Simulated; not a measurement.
**Molecular dynamics, with input and output: C2H5Cl3Si (part 1 of 2)**

C2H5Cl3Si, computed with RKS r2SCAN/def2-SVP.

The geometry comes from this level: PBE0-D4/def2-TZVP. Figures and captions count atoms from 1; the log counts them from 0 in places.

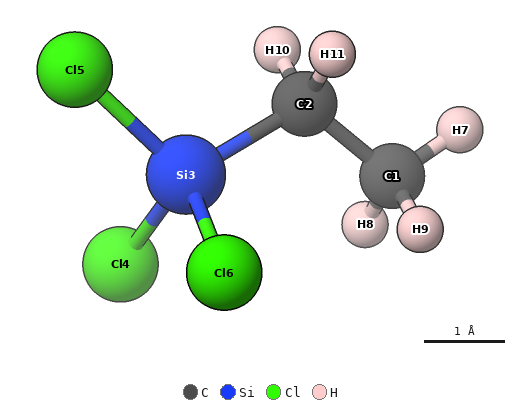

The input geometry (ball-and-stick view, seen at a tilt; atoms are numbered from 1 in the order of the input).

### The input
```yaml
crystal:
  periodic: [false, false, false]
  atoms:
    - {symbol: C, position_ang: [0.057252, -1.096452, 0.982765]}
    - {symbol: C, position_ang: [0.589538, -0.373064, -0.249858]}
    - {symbol: Si, position_ang: [-0.361101, 1.145138, -0.711006]}
    - {symbol: Cl, position_ang: [-2.309496, 0.686800, -1.109961]}
    - {symbol: Cl, position_ang: [0.445322, 2.017141, -2.368637]}
    - {symbol: Cl, position_ang: [-0.331681, 2.506386, 0.809471]}
    - {symbol: H, position_ang: [0.660855, -1.979000, 1.203880]}
    - {symbol: H, position_ang: [-0.973296, -1.426091, 0.836162]}
    - {symbol: H, position_ang: [0.077495, -0.450363, 1.862758]}
    - {symbol: H, position_ang: [0.580862, -1.027725, -1.128048]}
    - {symbol: H, position_ang: [1.629449, -0.059770, -0.107026]}
basis:
  gaussian: {orbitals: def2-SVP}
hamiltonian: {xc: {name: r2SCAN}}
md: {timestep: 1 fs, n_steps: 20, ensemble: nve, temperature: 1000, initial_velocities: maxwell_boltzmann, seed: 191}
```

Launch command:
```bash
dft run in.yaml --threads 4 --pin off --events-out ev --progress --plain --max-ram 11315MiB
```

### Output
```
Functional definition: r2SCAN
  name "r2SCAN"
  cite "Furness, Kaplan, Ning, Perdew & Sun, J. Phys. Chem. Lett. 11, 8208 (2020) doi:10.1021/acs.jpclett.0c02405"
  cite "Furness, Kaplan, Ning, Perdew & Sun, J. Phys. Chem. Lett. 11, 9248 (2020) doi:10.1021/acs.jpclett.0c03077"
  parent r2scan
  parameter k0 = 0.174
  parameter k1 = 0.065
  parameter a1 = 4.9479
  exchange = r2scan_x(k0 = k0, k1 = k1, a1 = a1)
  correlation = r2scan_c
1387 factors; their error is unknown
mean field evaluation 1: about -47578.5811 eV, gradient 5.4e1 eV
mean field evaluation 2: about -47570.4595 eV, gradient 7.5e1 eV
mean field evaluation 4: about -47585.9204 eV, gradient 2.7e0 eV
mean field evaluation 8: about -47585.9389 eV, gradient 4.9e-2 eV
mean field evaluation 16: about -47585.8486 eV, gradient 7.1e-5 eV
mean field -47585.84861221 eV, -1748.7476816520 hartree, gradient 2.0e-5 eV, S^2 0.000000; 0 other end points of the search recorded, 0 dependent functions left out
the calculation of the forces begins
reference -47585.84862070 eV, -1748.7476819641 hartree; 41, 41 occupied and 84, 84 virtual orbitals, 1387 factors
md step     0: t =     0.00 fs  T =  1000.0 K  F+E_penalty+E_count = -47585.84861221 eV  E_kin = 1.163340 eV  conserved = -47584.68527222 eV  (29 SCF iters)
these checks for a lower state are left out or cut short: starts, cluster_reference, orbital_swaps, neighbouring_geometries, increment
1387 factors; their error is unknown
mean field -47585.67329100 eV, -1748.7412387166 hartree, gradient 1.1e-5 eV, S^2 0.000000; 0 other end points of the search recorded, 0 dependent functions left out
[... from here on the field's lines of each further geometry are left out, up to the last ...]
md step     1: t =     1.00 fs  T =   864.9 K  F+E_penalty+E_count = -47585.67329100 eV  E_kin = 1.006158 eV  conserved = -47584.66713297 eV  (30 SCF iters)
md step     2: t =     2.00 fs  T =   628.7 K  F+E_penalty+E_count = -47585.37677443 eV  E_kin = 0.731337 eV  conserved = -47584.64543768 eV  (31 SCF iters)
md step     3: t =     3.00 fs  T =   531.2 K  F+E_penalty+E_count = -47585.26578103 eV  E_kin = 0.617984 eV  conserved = -47584.64779672 eV  (31 SCF iters)
md step     4: t =     4.00 fs  T =   572.3 K  F+E_penalty+E_count = -47585.32435764 eV  E_kin = 0.665736 eV  conserved = -47584.65862211 eV  (30 SCF iters)
md step     5: t =     5.00 fs  T =   627.9 K  F+E_penalty+E_count = -47585.39170867 eV  E_kin = 0.730432 eV  conserved = -47584.66127709 eV  (31 SCF iters)
md step     6: t =     6.00 fs  T =   633.5 K  F+E_penalty+E_count = -47585.40196848 eV  E_kin = 0.736984 eV  conserved = -47584.66498429 eV  (31 SCF iters)
md step     7: t =     7.00 fs  T =   541.5 K  F+E_penalty+E_count = -47585.29973912 eV  E_kin = 0.629985 eV  conserved = -47584.66975460 eV  (31 SCF iters)
md step     8: t =     8.00 fs  T =   361.2 K  F+E_penalty+E_count = -47585.07126054 eV  E_kin = 0.420212 eV  conserved = -47584.65104877 eV  (32 SCF iters)
md step     9: t =     9.00 fs  T =   329.1 K  F+E_penalty+E_count = -47585.01887723 eV  E_kin = 0.382838 eV  conserved = -47584.63603908 eV  (31 SCF iters)
md step    10: t =    10.00 fs  T =   552.5 K  F+E_penalty+E_count = -47585.31334351 eV  E_kin = 0.642702 eV  conserved = -47584.67064165 eV  (32 SCF iters)
md step    11: t =    11.00 fs  T =   702.0 K  F+E_penalty+E_count = -47585.49913501 eV  E_kin = 0.816634 eV  conserved = -47584.68250110 eV  (31 SCF iters)
md step    12: t =    12.00 fs  T =   596.8 K  F+E_penalty+E_count = -47585.35933846 eV  E_kin = 0.694232 eV  conserved = -47584.66510678 eV  (30 SCF iters)
md step    13: t =    13.00 fs  T =   416.6 K  F+E_penalty+E_count = -47585.12998761 eV  E_kin = 0.484668 eV  conserved = -47584.64531966 eV  (31 SCF iters)
md step    14: t =    14.00 fs  T =   380.6 K  F+E_penalty+E_count = -47585.09122064 eV  E_kin = 0.442737 eV  conserved = -47584.64848351 eV  (30 SCF iters)
md step    15: t =    15.00 fs  T =   477.3 K  F+E_penalty+E_count = -47585.21428053 eV  E_kin = 0.555306 eV  conserved = -47584.65897428 eV  (31 SCF iters)
md step    16: t =    16.00 fs  T =   585.5 K  F+E_penalty+E_count = -47585.34239188 eV  E_kin = 0.681147 eV  conserved = -47584.66124501 eV  (31 SCF iters)
md step    17: t =    17.00 fs  T =   645.7 K  F+E_penalty+E_count = -47585.41586412 eV  E_kin = 0.751155 eV  conserved = -47584.66470921 eV  (30 SCF iters)
md step    18: t =    18.00 fs  T =   612.4 K  F+E_penalty+E_count = -47585.38202163 eV  E_kin = 0.712377 eV  conserved = -47584.66964495 eV  (30 SCF iters)
md step    19: t =    19.00 fs  T =   486.3 K  F+E_penalty+E_count = -47585.21878231 eV  E_kin = 0.565768 eV  conserved = -47584.65301437 eV  (32 SCF iters)
the calculation of the forces begins
reference -47585.19483713 eV, -1748.7236558611 hartree; 41, 41 occupied and 84, 84 virtual orbitals, 1387 factors
1387 factors; their error is unknown
mean field evaluation 192: about -47585.1948 eV, gradient 9.6e-4 eV
mean field -47585.19482864 eV, -1748.7236555491 hartree, gradient 1.4e-5 eV, S^2 0.000000; 1 other end points of the search recorded, 0 dependent functions left out
the calculation of the forces begins
reference -47585.19483713 eV, -1748.7236558611 hartree; 41, 41 occupied and 84, 84 virtual orbitals, 1387 factors
md step    20: t =    20.00 fs  T =   478.3 K  F+E_penalty+E_count = -47585.19482864 eV  E_kin = 0.556464 eV  conserved = -47584.63836444 eV  (29 SCF iters)
```

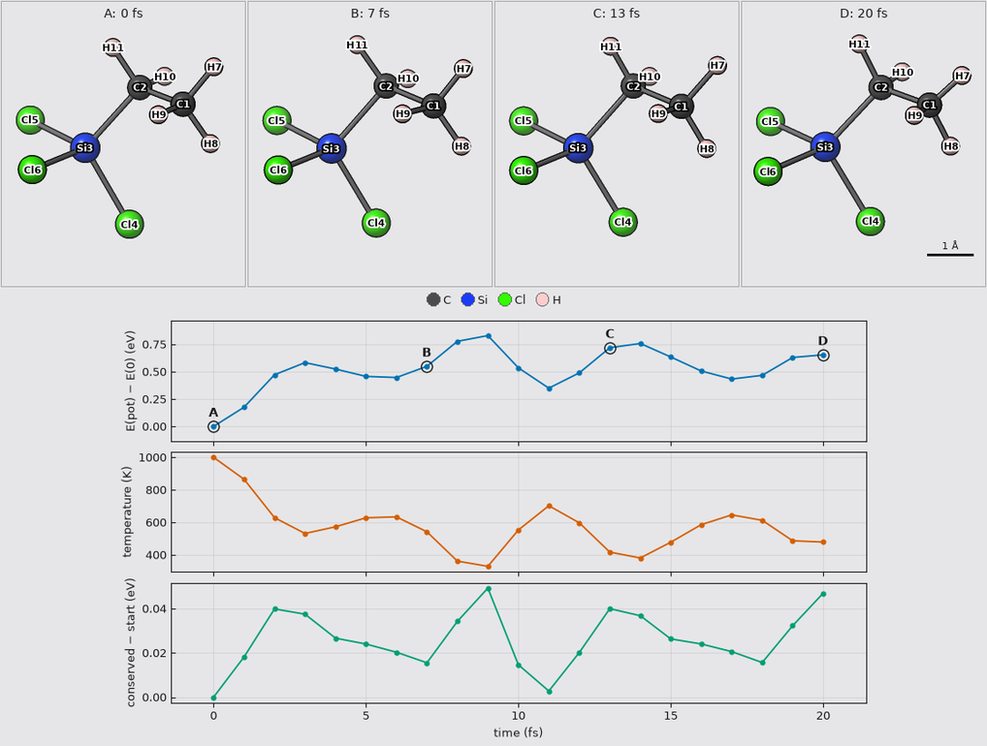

Frames of the molecular dynamics (ball-and-stick, seen at a tilt) above the curves, on which the letters mark them. The trajectory kept here has 21 frames over 20 fs. The temperature starts at 1000 K, ranges from 329 to 1000 K and averages 539 K over the second half. The potential energy ends 0.654 eV above its first value. The conserved quantity stays within 0.049 eV. After an unweighted best fit of the last frame on the first, the root-mean-square displacement is 0.14 Å, and Cl6 has moved furthest (0.23 Å).

```
Total energy: -47585.19483713 eV, -1748.7236558611 hartree
Atom 0 at    -0.017418    -1.239552     0.877685 Å, force    -2.891541     4.321661    -0.771244 eV/Å
Atom 1 at     0.582272    -0.400128    -0.237006 Å, force     2.323243    -1.319999    -0.837261 eV/Å
Atom 2 at    -0.331836     1.145046    -0.610367 Å, force     0.384189     0.089325    -2.105175 eV/Å
Atom 3 at    -2.254834     0.657287    -1.084345 Å, force    -0.548241    -0.180876     0.077851 eV/Å
Atom 4 at     0.417331     2.026176    -2.379532 Å, force    -0.042112    -0.346538     0.607251 eV/Å
Atom 5 at    -0.344941     2.601792     0.756431 Å, force     0.069141     0.644928     1.040432 eV/Å
Atom 6 at     0.405319    -2.107857     1.046195 Å, force     2.757560    -5.072888     0.409311 eV/Å
Atom 7 at    -1.050156    -1.426962     0.611532 Å, force    -0.719475    -0.313460     0.054534 eV/Å
Atom 8 at    -0.044666    -0.787787     1.870948 Å, force     0.081599     0.759225     0.120584 eV/Å
Atom 9 at     0.679798    -1.013006    -1.255941 Å, force    -0.445156     1.152646     1.862865 eV/Å
Atom 10 at     1.674393    -0.212301     0.037571 Å, force    -0.969208     0.265976    -0.459148 eV/Å
Dipole moment:     0.216613    -0.413992     0.313709 e Å
```

### Trajectory as extended XYZ (Å, eV, eV/Å), 21 frames, from step=0 to step=20
```
11
Properties=species:S:1:pos:R:3:forces:R:3 step=0 time_fs=0.0 energy=-47585.84861 temperature=1000.0
C     0.0573   -1.0965    0.9828    0.0824   0.0445  -0.1271
C     0.5895   -0.3731   -0.2499   -0.2082   0.0888   0.1315
Si   -0.3611    1.1451   -0.7110    0.1335  -0.1797   0.0336
Cl   -2.3095    0.6868   -1.1100   -0.4136  -0.1254  -0.0767
Cl    0.4453    2.0171   -2.3686    0.1857   0.1720  -0.3545
Cl   -0.3317    2.5064    0.8095    0.0185   0.2731   0.3426
H     0.6609   -1.9790    1.2039    0.1613  -0.2563   0.0776
H    -0.9733   -1.4261    0.8362   -0.3024  -0.0928  -0.0436
H     0.0775   -0.4504    1.8628    0.0047   0.1913   0.2554
H     0.5809   -1.0277   -1.1280    0.0212  -0.1942  -0.2636
H     1.6294   -0.0598   -0.1070    0.3169   0.0786   0.0248
11
Properties=species:S:1:pos:R:3:forces:R:3 step=1 time_fs=1.0 energy=-47585.67329 temperature=864.9
C     0.0437   -1.1030    0.9798    1.2724  -1.5687  -0.1069
C     0.5990   -0.3760   -0.2538   -1.3786   1.0543   1.7033
Si   -0.3620    1.1484   -0.6999    0.2731  -0.3389  -0.2818
Cl   -2.3052    0.6858   -1.1086   -0.4618  -0.1398  -0.0709
Cl    0.4440    2.0179   -2.3699    0.1383   0.1212  -0.2425
Cl   -0.3324    2.5078    0.8029    0.0182   0.4550   0.5612
H     0.6977   -2.0502    1.1977   -1.1029   1.5437  -0.1920
H    -0.9962   -1.4439    0.8465    0.0741   0.0675  -0.0676
H     0.0842   -0.4328    1.8389   -0.0050   0.0211   0.4325
H     0.5713   -0.9769   -1.1052    0.0324  -1.4725  -1.9387
H     1.6114   -0.0580   -0.1093    1.1398   0.2572   0.2032
11
Properties=species:S:1:pos:R:3:forces:R:3 step=2 time_fs=2.0 energy=-47585.37677 temperature=628.7
C     0.0313   -1.1107    0.9768    1.8526  -2.1954  -0.1412
C     0.6074   -0.3781   -0.2564   -2.1250   1.6167   2.7741
Si   -0.3628    1.1515   -0.6889    0.4005  -0.4983  -0.6094
Cl   -2.3011    0.6848   -1.1074   -0.5043  -0.1535  -0.0639
Cl    0.4428    2.0186   -2.3712    0.0927   0.0697  -0.1302
Cl   -0.3331    2.5094    0.7965    0.0175   0.6469   0.7857
H     0.7239   -2.1067    1.1896   -1.7364   2.4271  -0.2519
H    -1.0184   -1.4611    0.8561    0.4268   0.2246  -0.0924
H     0.0910   -0.4150    1.8191   -0.0353  -0.2293   0.4648
H     0.5621   -0.9401   -1.1008    0.0158  -2.2387  -3.0505
H     1.6043   -0.0537   -0.1096    1.5951   0.3301   0.3150
11
Properties=species:S:1:pos:R:3:forces:R:3 step=3 time_fs=3.0 energy=-47585.26578 temperature=531.2
C     0.0203   -1.1202    0.9736    2.1535  -2.2181  -0.1156
C     0.6141   -0.3789   -0.2568   -2.2823   1.2672   2.3108
Si   -0.3634    1.1545   -0.6781    0.5179  -0.6615  -0.9498
Cl   -2.2971    0.6837   -1.1061   -0.5420  -0.1659  -0.0554
Cl    0.4415    2.0194   -2.3725    0.0498   0.0200  -0.0198
Cl   -0.3338    2.5111    0.7903    0.0160   0.8466   1.0125
H     0.7335   -2.1399    1.1791   -1.9785   2.7548  -0.2169
H    -1.0365   -1.4761    0.8649    0.6537   0.3482  -0.1301
H     0.0973   -0.3995    1.8038   -0.0895  -0.5266   0.3866
H     0.5530   -0.9248   -1.1257    0.0838  -1.8658  -2.5277
H     1.6125   -0.0463   -0.1068    1.4176   0.2011   0.3055
11
Properties=species:S:1:pos:R:3:forces:R:3 step=4 time_fs=4.0 energy=-47585.32436 temperature=572.3
C     0.0110   -1.1316    0.9704    2.3402  -1.8795  -0.0535
C     0.6189   -0.3786   -0.2553   -1.9729   0.4409   0.7860
Si   -0.3639    1.1572   -0.6676    0.6291  -0.8354  -1.3008
Cl   -2.2932    0.6826   -1.1048   -0.5754  -0.1765  -0.0450
Cl    0.4403    2.0202   -2.3738    0.0100  -0.0253   0.0865
Cl   -0.3345    2.5130    0.7843    0.0143   1.0479   1.2368
H     0.7242   -2.1468    1.1666   -1.9571   2.7169  -0.1364
H    -1.0484   -1.4878    0.8724    0.7026   0.4193  -0.1842
H     0.1028   -0.3890    1.7922   -0.1565  -0.8034   0.2699
H     0.5447   -0.9273   -1.1748    0.2512  -0.8098  -0.8520
H     1.6342   -0.0369   -0.1012    0.7144  -0.0950   0.1927
11
Properties=species:S:1:pos:R:3:forces:R:3 step=5 time_fs=5.0 energy=-47585.39171 temperature=627.9
C     0.0036   -1.1444    0.9671    2.3764  -1.2027  -0.0455
C     0.6222   -0.3780   -0.2532   -1.4566  -0.2055  -0.6295
Si   -0.3642    1.1596   -0.6575    0.7339  -1.0168  -1.6515
Cl   -2.2895    0.6814   -1.1036   -0.6042  -0.1850  -0.0330
Cl    0.4391    2.0210   -2.3751   -0.0263  -0.0653   0.1867
Cl   -0.3352    2.5153    0.7788    0.0135   1.2426   1.4517
H     0.6962   -2.1277    1.1527   -1.6461   2.2816  -0.0094
H    -1.0535   -1.4955    0.8781    0.5661   0.4322  -0.2514
H     0.1068   -0.3861    1.7832   -0.2188  -0.9923   0.1796
H     0.5389   -0.9376   -1.2320    0.4110   0.1360   0.7570
H     1.6628   -0.0284   -0.0937   -0.1488  -0.4248   0.0452
```

Cost: the run behind this (11 atoms in its input) took 76 s on 4 threads of Arm Neoverse V1. The host was shared with other jobs. The program was a development build.
